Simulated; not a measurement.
Geometry relaxation of H2

The run: geometry relaxation of H2. Method and program: RKS PBE0-D4/def2-TZVP.

Figures and captions count atoms from 1; the log counts them from 0 in places.

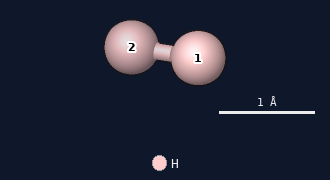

Figure 1. The starting structure (ball-and-stick view, seen at a tilt; atoms are numbered from 1 in the order of the input).

**Input file**
```yaml
crystal:
  periodic: [false, false, false]
  atoms:
    - {symbol: H, position_ang: [-1.860572, -0.922312, -3.233686]}
    - {symbol: H, position_ang: [-1.483196, -1.014760, -2.591142]}
basis:
  gaussian: {orbitals: def2-TZVP}
hamiltonian: {xc: pbe0, dispersion: d4}
relax: {f_tol: 0.005, max_steps: 200}
```

Run on 4 threads of Arm Neoverse V2, 23 GiB of memory available, shared host.

Launched with:
```bash
dft run in.yaml --threads 4 --pin off --events-out ev --progress --plain --max-ram 9574MiB
```

**Output**
```
Functional definition: PBE0
  name "PBE0"
  cite "Adamo & Barone, J. Chem. Phys. 110, 6158 (1999) doi:10.1063/1.478522"
  cite "Perdew, Burke & Ernzerhof, Phys. Rev. Lett. 77, 3865 (1996) doi:10.1103/PhysRevLett.77.3865"
  parent pbe
  parameter a = 0.25
  parameter kappa = 0.804
  parameter beta = 0.06672455060314922
  exchange = (1 - a)*pbe_x(kappa = kappa, mu = beta*pi^2/3) + a*exact_x
  correlation = pbe_c(beta = beta)
88 factors; their error is unknown
mean field evaluation 1: about -31.7053 eV, gradient 5.0e0 eV
mean field evaluation 2: about -31.7884 eV, gradient 7.3e-1 eV
mean field evaluation 4: about -31.7882 eV, gradient 5.9e-2 eV
mean field evaluation 8: about -31.7882 eV, gradient 1.7e-5 eV
mean field -31.78824529 eV, -1.1681964677 hartree, gradient 1.7e-5 eV, S^2 0.000000; 0 other end points of the search recorded, 0 dependent functions left out
the calculation of the forces begins
reference -31.78826119 eV, -1.1681970518 hartree; 1, 1 occupied and 11, 11 virtual orbitals, 88 factors
relax step   1: F+E_penalty+E_count = -31.78985356 eV  Δ(F+E_penalty+E_count) = +0.000e0 eV  max|allowed force component| = 1.450e-1 eV/Å  Δτ_max = 0.0000 Å  (15 SCF iters, accepted)
these checks for a lower state are left out or cut short: starts, cluster_reference, orbital_swaps, neighbouring_geometries, increment
88 factors; their error is unknown
mean field evaluation 16: about -31.7887 eV, gradient 8.2e-6 eV
mean field -31.78865262 eV, -1.1682114367 hartree, gradient 8.2e-6 eV, S^2 0.000000; 0 other end points of the search recorded, 0 dependent functions left out
the calculation of the forces begins
reference -31.78866849 eV, -1.1682120197 hartree; 1, 1 occupied and 11, 11 virtual orbitals, 88 factors
relax step   2: F+E_penalty+E_count = -31.79025919 eV  Δ(F+E_penalty+E_count) = -4.056e-4 eV  max|allowed force component| = 2.419e-3 eV/Å  Δτ_max = 0.0023 Å  (18 SCF iters, accepted)
88 factors; their error is unknown
mean field -31.78865262 eV, -1.1682114367 hartree, gradient 8.1e-6 eV, S^2 0.000000; 1 other end points of the search recorded, 0 dependent functions left out
the calculation of the forces begins
reference -31.78866849 eV, -1.1682120197 hartree; 1, 1 occupied and 11, 11 virtual orbitals, 88 factors
Total energy: -31.79027505 eV, -1.1682710599 hartree
Atom 0 at    -1.859394    -0.922600    -3.231681 Å, force     0.001421    -0.000348     0.002419 eV/Å
Atom 1 at    -1.484374    -1.014472    -2.593147 Å, force    -0.001421     0.000348    -0.002419 eV/Å
Dipole moment:     0.000000     0.000000     0.000000 e Å
```

**Trajectory as extended XYZ (Å, eV, eV/Å), 2 frames, from step=1 to step=2**
```
2
Properties=species:S:1:pos:R:3:forces:R:3 step=1 energy=-31.78985
H    -1.8606   -0.9223   -3.2337    0.0852  -0.0209   0.1450
H    -1.4832   -1.0148   -2.5911   -0.0852   0.0209  -0.1450
2
Properties=species:S:1:pos:R:3:forces:R:3 step=2 energy=-31.79026
H    -1.8594   -0.9226   -3.2317    0.0014  -0.0003   0.0024
H    -1.4844   -1.0145   -2.5931   -0.0014   0.0003  -0.0024
```

**Summary**

```tsv
quantity	value
outcome	converged
total energy	−31.7903 eV
mean-field energy	−31.7887 eV
dispersion energy	−0.0016 eV
SCF solution under orbital rotations	stable
largest force (length of the vector) at the end	0.003 eV/Å
dipole moment	0.00 D
peak memory	0.49 GiB
```
